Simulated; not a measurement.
System: Sn.

Input file:

```
crystal:
  lattice:
    - [0.0, -3.2346534012, 0.0]
    - [1.6173267006, -1.6173267006, -2.5338791483]
    - [4.8519801018, -1.6173267006, 2.5338791483]
  atoms:
    - { symbol: Sn, position: [0.5, 0.5, 0.5] }
    - { symbol: Sn, position: [0.0, 0.0, 0.0] }
basis:
  ecutwfc: 420
kpoints:
  mp_grid: { grid: [16, 16, 16] }
hamiltonian:
  xc: pbesol
scf:
  occupations: { method: gaussian, width: 0.15 }
output:
  forces: true
  stress: true
  eigenvalues: true
  write_density: true
  write_potential: true
  elf: true
  volumetric_format: npy
```

Run with:

```sh
dft run input.yaml --threads 1 --pin off --max-ram 2048MiB --backend cpu --events-out ev --progress --plain --runs-dir out
```

Space group I4/mmm.

Level of theory: DFT PBEsol, scalar-relativistic, plane waves, PAW.

Question: Predict the valence pseudo-density and electron localisation function between the atoms.

Answer: Sn–Sn (3.23 Å): ρ at the midpoint is about 0.17 e/Å³; the ELF is about 0.35 at the midpoint.

Question: Metal or insulator at this level of theory?

Answer: It is metallic or semimetallic at this level of theory: no gap opens.

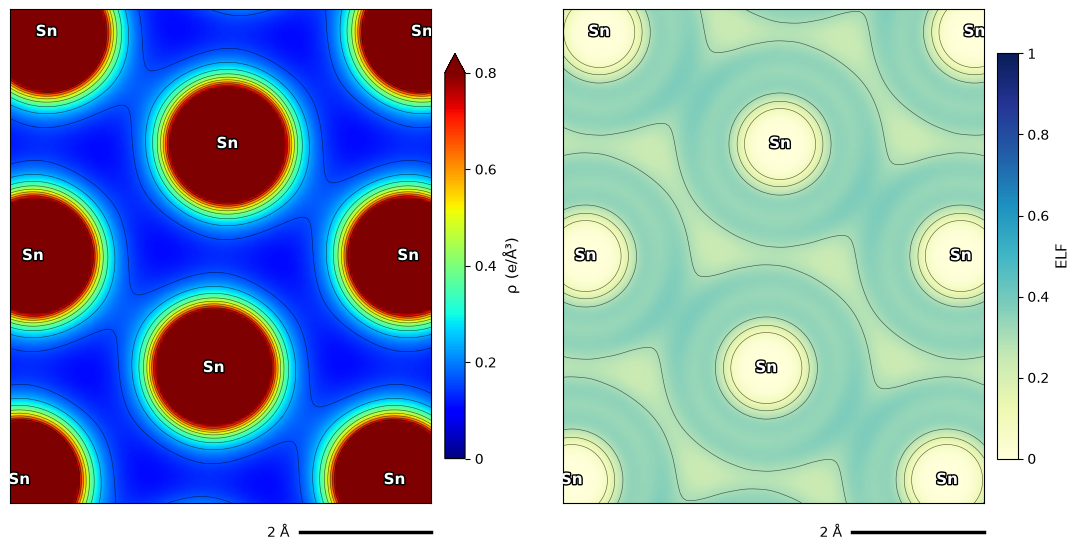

Computed valence pseudo-density and electron localisation function on the (110) plane of the calculation cell, in this order. 

In a PAW calculation such maps are meaningful between the atoms, not at the nuclei.

The PBEsol single point behind this (2 atoms in its input) needed 69 s on one thread of Arm Neoverse V1. The host was shared, and the program was a development build.
